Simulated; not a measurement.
**CF+ (triplet): one geometry, many settings at distance C1–F2 = 1.316 Å**

What do other methods and options give for CF+ (triplet) at this geometry, and how long do they take?

The runs use an electronic-structure code, Gaussian basis; the settings change from run to run.

19 further runs of the same task are left out: 17 that didn't finish, 2 set aside as unsound or not needed. Runs told in other sessions of the task aren't counted.

**1. The system**

The geometry derives from a PBE0/def2-TZVP stationary point (not a proven minimum). One bond is set to the value named and the two fragments are kept rigid.

2 atoms, charge 1, spin multiplicity 3.

Atoms are counted from 1 here; the program's logs count them from 0.

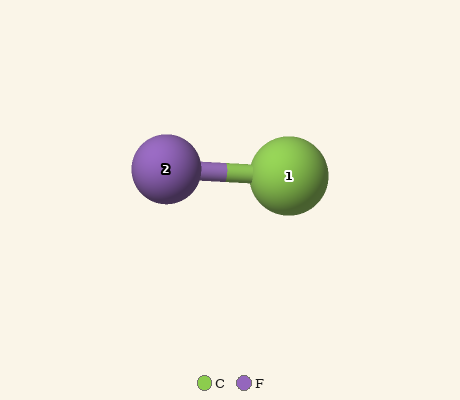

The geometry (carbon green, fluorine purple); atoms are numbered from 1 in the order of the file.

Coordinates:

```xyz
2
CF
C     0.0000    0.0000    0.0000
F     0.0000    0.0000    1.3160
```

**2. CASCI(2,3)/6-31G**

The input, in.yaml:

```yaml
crystal:
  periodic: [false, false, false]
  atoms:
    - {symbol: C, position_ang: [0.000000, 0.000000, 0.000000]}
    - {symbol: F, position_ang: [0.000000, 0.000000, 1.316000]}
basis:
  gaussian: {orbitals: 6-31G}
total_charge: 1
magnetization: {spin_polarized: false, initial_magnetization: 2}
correlation: {active_space: {window: {electrons: 2, orbitals: 3}, fixed_orbitals: true}}
```

Command:

```sh
$ dft run in.yaml --threads 1 --pin off --events-out ev --progress --plain --max-ram 2393MiB
```

Standard output:

```text
Functional definition: HF
  name "HF"
  cite "Fock, Z. Phys. 61, 126 (1930) doi:10.1007/BF01340294"
  parent pbe
  exchange = exact_x
  correlation = 0
202 factors; integrals over basis functions are off by at most 1.7e-4 eV
mean field evaluation 1: about -3712.1821 eV, gradient 5.1e1 eV
mean field evaluation 2: about -3712.1947 eV, gradient 5.1e1 eV
mean field evaluation 4: about -3718.1269 eV, gradient 6.3e0 eV
mean field evaluation 8: about -3718.4325 eV, gradient 1.9e-1 eV
mean field evaluation 16: about -3714.9322 eV, gradient 4.5e0 eV
mean field evaluation 32: about -3717.4436 eV, gradient 1.0e1 eV
mean field evaluation 64: about -3715.3662 eV, gradient 4.3e-2 eV
mean field -3718.43262825 eV, -136.6498786442 hartree, gradient 1.8e-6 eV, S^2 2.000000; 8 other end points of the search recorded, 0 dependent functions left out
reference -3718.43262825 eV, -136.6498786442 hartree; 8, 6 occupied and 10, 12 virtual orbitals, 202 factors
state -3718.43262825 eV, -136.6498786442 hartree
Total energy: -3718.43262825 eV, -136.6498786442 hartree
```

Run time: 0.15 s. Hardware: 1 thread of Arm Neoverse V1, shared host.

From the report: 2 determinants; active occupations 1.00, 1.00, 0.00. With so small a space the active step adds no correlation: the energy is the mean field's.

**3. CCSD(T) on UHF/def2-SVPD**

The input, in.yaml:

```yaml
crystal:
  periodic: [false, false, false]
  atoms:
    - {symbol: C, position_ang: [0.000000, 0.000000, 0.000000]}
    - {symbol: F, position_ang: [0.000000, 0.000000, 1.316000]}
basis:
  gaussian: {orbitals: def2-SVPD, fitting: {mean_field: def2-universal-jkfit}}
total_charge: 1
magnetization: {spin_polarized: true, initial_magnetization: 2}
correlation: {method: ccsd_t, electrons: all}
scf: {lower_state_search: light}
```

Launched as before.

Standard output, cut to the lines that bear on the results:

```text
Functional definition: HF
  name "HF"
  cite "Fock, Z. Phys. 61, 126 (1930) doi:10.1007/BF01340294"
  parent pbe
[...]
152 factors; integrals over basis functions are off by at most 2.7e-1 eV
[...]
mean field -3716.87739475 eV, -136.5927248670 hartree, gradient 1.3e-6 eV, S^2 2.009041; 7 other end points of the search recorded, 0 dependent functions left out
determinant -3716.87739475 eV, -136.5927248670 hartree, with singles and doubles -3724.04864223 eV, -136.8562633512 hartree
determinant -3713.57085341 eV, -136.4712117140 hartree, with singles and doubles -3720.09389226 eV, -136.7109289705 hartree
determinant -3713.22671304 eV, -136.4585647887 hartree, with singles and doubles -3719.77320004 eV, -136.6991437487 hartree
reference -3716.87739475 eV, -136.5927248670 hartree; 8, 6 occupied and 35, 37 virtual orbitals, 152 factors
second order -6.96073565 eV of doubles, -0.00000000 eV of singles
cycle   1  -7.16853132 eV  change   -2.0e-1 eV  update   2.5e-2
[...]
cycle  10  -7.20471848 eV  change    2.6e-6 eV  update   9.1e-6
perturbative correction -0.25029411 eV, -0.0091981388 hartree
Total energy: -3724.33240734 eV, -136.8666915264 hartree
```

Wall time 1.7 s (1 thread of Arm Neoverse V1, shared host).

From the report: ⟨S²⟩ of the determinant 2.009 (pure triplet: 2.00); correlation -7.4550 eV; T1 0.027; largest double amplitude 0.05.

**4. HF (UHF)/def2-mTZVP**

The input, in.yaml:

```yaml
crystal:
  periodic: [false, false, false]
  atoms:
    - {symbol: C, position_ang: [0.000000, 0.000000, 0.000000]}
    - {symbol: F, position_ang: [0.000000, 0.000000, 1.316000]}
basis:
  gaussian: {orbitals: def2-mTZVP}
total_charge: 1
magnetization: {spin_polarized: true, initial_magnetization: 2}
hamiltonian: {xc: hf}
accuracy: high
scf: {lower_state_search: full}
output: {orbitals: {seedname: orbitals}}
```

The command is unchanged.

Standard output:

```text
Functional definition: HF
  name "HF"
  cite "Fock, Z. Phys. 61, 126 (1930) doi:10.1007/BF01340294"
  parent pbe
  exchange = exact_x
  correlation = 0
643 factors; integrals over basis functions are off by at most 3.9e-9 eV
mean field evaluation 1: about -3714.8305 eV, gradient 4.3e1 eV
mean field evaluation 2: about -3714.8315 eV, gradient 4.3e1 eV
mean field evaluation 4: about -3720.9772 eV, gradient 3.9e0 eV
mean field evaluation 8: about -3721.1899 eV, gradient 1.3e-1 eV
mean field evaluation 16: about -3716.7329 eV, gradient 2.3e1 eV
mean field evaluation 32: about -3716.7320 eV, gradient 3.8e1 eV
mean field evaluation 64: about -3721.1902 eV, gradient 8.8e-6 eV
mean field -3721.19024074 eV, -136.7512190337 hartree, gradient 3.1e-8 eV, S^2 2.008865; 2 other end points of the search recorded, 0 dependent functions left out
reference -3721.19024074 eV, -136.7512190337 hartree; 8, 6 occupied and 30, 32 virtual orbitals, 643 factors
Total energy: -3721.19024074 eV, -136.7512190337 hartree
```

It took 0.42 s on 1 thread of Arm Neoverse V1, shared host.

From the report: ⟨S²⟩ of the determinant 2.009 (pure triplet: 2.00).

**5. MRCISD+Q(relaxed)(8,5)/6-31G**

The input, in.yaml:

```yaml
crystal:
  periodic: [false, false, false]
  atoms:
    - {symbol: C, position_ang: [0.000000, 0.000000, 0.000000]}
    - {symbol: F, position_ang: [0.000000, 0.000000, 1.316000]}
basis:
  gaussian: {orbitals: 6-31G}
total_charge: 1
magnetization: {spin_polarized: false, initial_magnetization: 2}
correlation: {method: fic_mrcisd_q_relaxed, electrons: outside_noble_gas, active_space: {window: {electrons: 8, orbitals: 5}}}
scf: {lower_state_search: off}
```

Launched as before.

Standard output, cut to the lines that bear on the results:

```text
Functional definition: HF
  name "HF"
  cite "Fock, Z. Phys. 61, 126 (1930) doi:10.1007/BF01340294"
  parent pbe
[...]
202 factors; integrals over basis functions are off by at most 1.7e-4 eV
[...]
mean field -3718.43262825 eV, -136.6498786442 hartree, gradient 1.8e-6 eV, S^2 2.000000; 0 other end points of the search recorded, 0 dependent functions left out
reference -3718.43262825 eV, -136.6498786442 hartree; 8, 6 occupied and 10, 12 virtual orbitals, 202 factors
state -3718.45478670 eV, -136.6506929520 hartree
contracted CI cycle   1: correlation 0.00000000 eV, 0.0000000000 hartree, residual 2.16e1 eV
contracted CI cycle   2: correlation -4.17698094 eV, -0.1535012181 hartree, residual 4.13e0 eV
contracted CI cycle   3: correlation -4.46939550 eV, -0.1642472551 hartree, residual 2.04e0 eV
contracted CI cycle   4: correlation -4.53647941 eV, -0.1667125434 hartree, residual 9.13e-1 eV
contracted CI cycle   5: correlation -4.54904987 eV, -0.1671744991 hartree, residual 3.95e-1 eV
contracted CI cycle   6: correlation -4.55143631 eV, -0.1672621993 hartree, residual 1.70e-1 eV
contracted CI cycle   7: correlation -4.55186524 eV, -0.1672779621 hartree, residual 6.69e-2 eV
contracted CI cycle   8: correlation -4.55193393 eV, -0.1672804867 hartree, residual 2.77e-2 eV
contracted CI cycle   9: correlation -4.55194600 eV, -0.1672809300 hartree, residual 1.10e-2 eV
contracted CI cycle  10: correlation -4.55194796 eV, -0.1672810021 hartree, residual 4.04e-3 eV
contracted CI cycle  11: correlation -4.55194821 eV, -0.1672810112 hartree, residual 1.39e-3 eV
state -3718.45478670 eV, -136.6506929520 hartree; corrected -3723.34502432 eV, -136.8304058697 hartree
WARN: 1 active orbitals are nearly empty or full. The corrections depend on them more than the energy does, and are more stable in an active space without them
Total energy: -3723.34502432 eV, -136.8304058697 hartree
Checks for a lower state left out: stability, starts, cluster_reference, orbital_swaps, neighbouring_geometries, increment
```

Run time: 0.54 s. Hardware: 1 thread of Arm Neoverse V1, shared host.

From the report: 8 determinants; active occupations 2.00, 2.00, 2.00, 1.00, 1.00. The report marks this result as in doubt.

**6. CISD/pcseg-2**

The input, in.yaml:

```yaml
crystal:
  periodic: [false, false, false]
  atoms:
    - {symbol: C, position_ang: [0.000000, 0.000000, 0.000000]}
    - {symbol: F, position_ang: [0.000000, 0.000000, 1.316000]}
basis:
  gaussian: {orbitals: pcseg-2}
total_charge: 1
magnetization: {spin_polarized: false, initial_magnetization: 2}
correlation: {active_space: {ras: {orbitals: [4, 2, 52], electrons: 10, max_holes: 2, max_particles: 2}, fixed_orbitals: true}}
scf: {lower_state_search: off}
```

Same command.

Standard output:

```text
Functional definition: HF
  name "HF"
  cite "Fock, Z. Phys. 61, 126 (1930) doi:10.1007/BF01340294"
  parent pbe
  exchange = exact_x
  correlation = 0
these checks for a lower state are left out or cut short: stability, starts, cluster_reference, orbital_swaps, neighbouring_geometries, increment
363 factors; integrals over basis functions are off by at most 1.4e-3 eV
mean field evaluation 1: about -3714.4623 eV, gradient 5.7e1 eV
mean field evaluation 2: about -3714.4654 eV, gradient 5.7e1 eV
mean field evaluation 4: about -3720.7159 eV, gradient 8.2e0 eV
mean field evaluation 8: about -3721.0787 eV, gradient 2.8e-1 eV
mean field -3721.07899192 eV, -136.7471307150 hartree, gradient 4.3e-6 eV, S^2 2.000000; 0 other end points of the search recorded, 0 dependent functions left out
reference -3721.07899192 eV, -136.7471307150 hartree; 8, 6 occupied and 52, 54 virtual orbitals, 363 factors
state -3729.31899198 eV, -137.0499451322 hartree
Total energy: -3729.31899198 eV, -137.0499451322 hartree
Checks for a lower state left out: stability, starts, cluster_reference, orbital_swaps, neighbouring_geometries, increment
```

It took 4.5 s on 1 thread of Arm Neoverse V1, shared host.

From the report: 98,224 determinants.

**7. CISDT/6-31G**

The input, in.yaml:

```yaml
crystal:
  periodic: [false, false, false]
  atoms:
    - {symbol: C, position_ang: [0.000000, 0.000000, 0.000000]}
    - {symbol: F, position_ang: [0.000000, 0.000000, 1.316000]}
basis:
  gaussian: {orbitals: 6-31G}
total_charge: 1
magnetization: {spin_polarized: false, initial_magnetization: 2}
correlation: {active_space: {ras: {orbitals: [4, 2, 10], electrons: 10, max_holes: 3, max_particles: 3}, fixed_orbitals: true}}
```

The command is unchanged.

Standard output:

```text
Functional definition: HF
  name "HF"
  cite "Fock, Z. Phys. 61, 126 (1930) doi:10.1007/BF01340294"
  parent pbe
  exchange = exact_x
  correlation = 0
202 factors; integrals over basis functions are off by at most 1.7e-4 eV
mean field evaluation 1: about -3712.1821 eV, gradient 5.1e1 eV
mean field evaluation 2: about -3712.1947 eV, gradient 5.1e1 eV
mean field evaluation 4: about -3718.1269 eV, gradient 6.3e0 eV
mean field evaluation 8: about -3718.4325 eV, gradient 1.9e-1 eV
mean field evaluation 16: about -3714.9322 eV, gradient 4.5e0 eV
mean field evaluation 32: about -3717.4436 eV, gradient 1.0e1 eV
mean field evaluation 64: about -3715.3662 eV, gradient 4.3e-2 eV
mean field -3718.43262825 eV, -136.6498786442 hartree, gradient 1.8e-6 eV, S^2 2.000000; 8 other end points of the search recorded, 0 dependent functions left out
reference -3718.43262825 eV, -136.6498786442 hartree; 8, 6 occupied and 10, 12 virtual orbitals, 202 factors
state -3723.20940734 eV, -136.8254220377 hartree
Total energy: -3723.20940734 eV, -136.8254220377 hartree
```

Run time: 1.7 s. Hardware: 1 thread of Arm Neoverse V1, shared host.

From the report: 49,440 determinants.

**8. MRCISD+Q(relaxed)(6,6)/6-31G***

The input, in.yaml:

```yaml
crystal:
  periodic: [false, false, false]
  atoms:
    - {symbol: C, position_ang: [0.000000, 0.000000, 0.000000]}
    - {symbol: F, position_ang: [0.000000, 0.000000, 1.316000]}
basis:
  gaussian: {orbitals: "6-31G*"}
total_charge: 1
magnetization: {spin_polarized: false, initial_magnetization: 2}
correlation: {method: fic_mrcisd_q_relaxed, electrons: outside_noble_gas, active_space: {window: {electrons: 6, orbitals: 6}, states: [{multiplicity: 3, weights: [1, 0.5, 1]}]}}
```

Launched as before.

Standard output, cut to the lines that bear on the results:

```text
Functional definition: HF
  name "HF"
  cite "Fock, Z. Phys. 61, 126 (1930) doi:10.1007/BF01340294"
  parent pbe
[...]
475 factors; integrals over basis functions are off by at most 1.5e-7 eV
[...]
mean field -3719.74787436 eV, -136.6982130469 hartree, gradient 4.3e-6 eV, S^2 2.000000; 8 other end points of the search recorded, 0 dependent functions left out
reference -3719.74787436 eV, -136.6982130469 hartree; 8, 6 occupied and 22, 24 virtual orbitals, 475 factors
state -3721.44037793 eV, -136.7604114061 hartree
state -3720.20041349 eV, -136.7148435534 hartree
state -3717.52948043 eV, -136.6166885739 hartree
contracted CI cycle   1: correlation -0.00000000 eV, -0.0000000000 hartree, residual 2.45e1 eV
contracted CI cycle   2: correlation -4.66413164 eV, -0.1714036761 hartree, residual 4.34e0 eV
[...]
contracted CI cycle   4: correlation -4.99850165 eV, -0.1836915476 hartree, residual 4.70e-1 eV
contracted CI cycle   5: correlation -5.00198971 eV, -0.1838197312 hartree, residual 2.26e-1 eV
contracted CI cycle   6: correlation -5.00313884 eV, -0.1838619613 hartree, residual 1.49e-1 eV
contracted CI cycle   7: correlation -5.00366210 eV, -0.1838811905 hartree, residual 9.39e-2 eV
contracted CI cycle   8: correlation -5.00383474 eV, -0.1838875348 hartree, residual 4.91e-2 eV
contracted CI cycle   9: correlation -5.00386427 eV, -0.1838886202 hartree, residual 1.71e-2 eV
contracted CI cycle  10: correlation -5.00386738 eV, -0.1838887345 hartree, residual 6.03e-3 eV
contracted CI cycle  11: correlation -5.00386776 eV, -0.1838887486 hartree, residual 2.05e-3 eV
contracted CI cycle  12: correlation -5.00386781 eV, -0.1838887502 hartree, residual 6.14e-4 eV
state -3717.52948043 eV, -136.6166885739 hartree; corrected -3722.79518598 eV, -136.8101996834 hartree
Total energy: -3725.11088931 eV, -136.8953002113 hartree
```

Wall time 4.2 s (1 thread of Arm Neoverse V1, shared host).

From the report: 200 determinants; active occupations (of the averaged states) 1.96, 1.57, 1.36, 0.63, 0.43, 0.04.

**9. CCSDT(Q)/B on UHF/6-31G**

The input, in.yaml:

```yaml
crystal:
  periodic: [false, false, false]
  atoms:
    - {symbol: C, position_ang: [0.000000, 0.000000, 0.000000]}
    - {symbol: F, position_ang: [0.000000, 0.000000, 1.316000]}
basis:
  gaussian: {orbitals: 6-31G}
total_charge: 1
magnetization: {spin_polarized: true, initial_magnetization: 2}
correlation: {method: ccsdt_q_b, electrons: outside_noble_gas}
scf: {lower_state_search: light}
```

The command is unchanged.

Standard output, cut to the lines that bear on the results:

```text
Functional definition: HF
  name "HF"
  cite "Fock, Z. Phys. 61, 126 (1930) doi:10.1007/BF01340294"
  parent pbe
[...]
344 factors; integrals over basis functions are off by at most 4.3e-8 eV
[...]
mean field -3718.50081542 eV, -136.6523844763 hartree, gradient 1.4e-6 eV, S^2 2.010837; 7 other end points of the search recorded, 0 dependent functions left out
determinant -3718.50081542 eV, -136.6523844763 hartree, with singles and doubles -3723.22751264 eV, -136.8260873952 hartree
determinant -3715.44000989 eV, -136.5399019478 hartree, with singles and doubles -3719.24165215 eV, -136.6796097241 hartree
determinant -3715.14873318 eV, -136.5291977260 hartree, with singles and doubles -3718.96808091 eV, -136.6695561662 hartree
2 core orbitals not correlated: weight in the atoms' cores, before any rotation towards them, 1.000 or more for the frozen orbitals, at most 0.000 for the correlated occupied ones
reference -3718.50081542 eV, -136.6523844763 hartree; 6, 4 occupied and 10, 12 virtual orbitals, 344 factors
second order -4.56132301 eV of doubles, -0.00000000 eV of singles
cycle   1  -4.34097825 eV  change    2.2e-1 eV  update   1.1e-1
[...]
cycle  19  -4.93177868 eV  change    1.0e-7 eV  update   5.9e-7
perturbative correction -0.00652214 eV, -0.0002396843 hartree
Total energy: -3723.43911625 eV, -136.8338636844 hartree
```

Run time: 3.7 s. Hardware: 1 thread of Arm Neoverse V1, shared host.

From the report: ⟨S²⟩ of the determinant 2.011 (pure triplet: 2.00); correlation -4.9383 eV; T1 0.033; largest double amplitude 0.08.

**10. MRCISD+Q(2,7)/6-31G**

The input, in.yaml:

```yaml
crystal:
  periodic: [false, false, false]
  atoms:
    - {symbol: C, position_ang: [0.000000, 0.000000, 0.000000]}
    - {symbol: F, position_ang: [0.000000, 0.000000, 1.316000]}
basis:
  gaussian: {orbitals: 6-31G}
total_charge: 1
magnetization: {spin_polarized: false, initial_magnetization: 2}
correlation: {method: fic_mrcisd_q, electrons: valence, active_space: {window: {electrons: 2, orbitals: 7}, states: [{multiplicity: 3, weights: [1, 1, 1]}]}}
scf: {lower_state_search: full}
```

The command is unchanged.

Standard output, cut to the lines that bear on the results:

```text
Functional definition: HF
  name "HF"
  cite "Fock, Z. Phys. 61, 126 (1930) doi:10.1007/BF01340294"
  parent pbe
[...]
344 factors; integrals over basis functions are off by at most 4.3e-8 eV
[...]
mean field -3718.43286571 eV, -136.6498873706 hartree, gradient 1.8e-6 eV, S^2 2.000000; 14 other end points of the search recorded, 0 dependent functions left out
reference -3718.43286571 eV, -136.6498873706 hartree; 8, 6 occupied and 10, 12 virtual orbitals, 344 factors
state -3718.36316683 eV, -136.6473259838 hartree
state -3718.36236492 eV, -136.6472965143 hartree
state -3710.44969143 eV, -136.3565111270 hartree
contracted CI cycle   1: correlation 0.00000000 eV, 0.0000000000 hartree, residual 2.15e1 eV
contracted CI cycle   2: correlation -4.25145260 eV, -0.1562380014 hartree, residual 3.75e0 eV
contracted CI cycle   3: correlation -4.54470123 eV, -0.1670146897 hartree, residual 1.81e0 eV
[...]
contracted CI cycle  13: correlation -5.59150122 eV, -0.2054838798 hartree, residual 5.50e-3 eV
contracted CI cycle  14: correlation -5.59150232 eV, -0.2054839203 hartree, residual 3.59e-3 eV
contracted CI cycle  15: correlation -5.59150261 eV, -0.2054839309 hartree, residual 1.61e-3 eV
contracted CI cycle  16: correlation -5.59150269 eV, -0.2054839338 hartree, residual 1.05e-3 eV
contracted CI cycle  17: correlation -5.59150275 eV, -0.2054839361 hartree, residual 1.31e-3 eV
contracted CI cycle  18: correlation -5.59150282 eV, -0.2054839388 hartree, residual 1.13e-3 eV
contracted CI cycle  19: correlation -5.59150285 eV, -0.2054839396 hartree, residual 3.86e-4 eV
contracted CI cycle  20: correlation -5.59150285 eV, -0.2054839397 hartree, residual 1.01e-4 eV
contracted CI cycle  21: correlation -5.59150285 eV, -0.2054839397 hartree, residual 3.02e-5 eV
state -3710.44969143 eV, -136.3565111270 hartree; corrected -3718.77762287 eV, -136.6625569626 hartree
WARN: 1 active orbitals are nearly empty or full. The corrections depend on them more than the energy does, and are more stable in an active space without them
Total energy: -3721.84812849 eV, -136.7753959627 hartree
```

Run time: 3.2 s. Hardware: 1 thread of Arm Neoverse V1, shared host.

From the report: 20 determinants; active occupations (of the averaged states) 0.67, 0.67, 0.67, 0.00, 0.00, 0.00, 0.00. The report marks this result as in doubt.

**11. All runs side by side**

Where basis and cores are those of an earlier FCI/6-31G run (-3723.4411 eV), and the records show the same count of frozen orbitals and kind of state, the miss against it is given; a blank cell means that this couldn't be shown. † marks a result that the program doubts.

```csv
level,correlated,functions,energy (eV),from FCI (meV),time
"CASCI(2,3)/6-31G",,18,-3718.4326,5008.5,0.15 s
CCSD(T) on UHF/def2-SVPD,all,43,-3724.3324,,1.7 s
HF (UHF)/def2-mTZVP,,38,-3721.1902,,0.42 s
"MRCISD+Q(relaxed)(8,5)/6-31G †",outside noble gas,18,-3723.3450,96.1,0.54 s
CISD/pcseg-2,valence,60,-3729.3190,,4.5 s
CISDT/6-31G,outside noble gas,18,-3723.2094,231.7,1.7 s
"MRCISD+Q(relaxed)(6,6)/6-31G* (mean of several states)",outside noble gas,30,-3725.1109,,4.2 s
CCSDT(Q)/B on UHF/6-31G,outside noble gas,18,-3723.4391,2.0,3.7 s
"MRCISD+Q(2,7)/6-31G (mean of several states) †",valence,18,-3721.8481,,3.2 s
```

**12. Outcome**

| quantity | value |
| --- | --- |
| runs | 9 |
| quickest | CASCI(2,3)/6-31G, 0.15 s |
| slowest | CISD/pcseg-2, 4.5 s |

**Reading.** Total energies in different bases, with other cores or another treatment of relativity can't be set against each other. CISD/pcseg-2 took 30 times as long as CASCI(2,3)/6-31G; the jobs differ in more than the method. Among the correlated runs with a miss given, it spans +2 to +232 meV. Hartree-Fock, CASSCF and CASCI lack dynamic correlation by design.
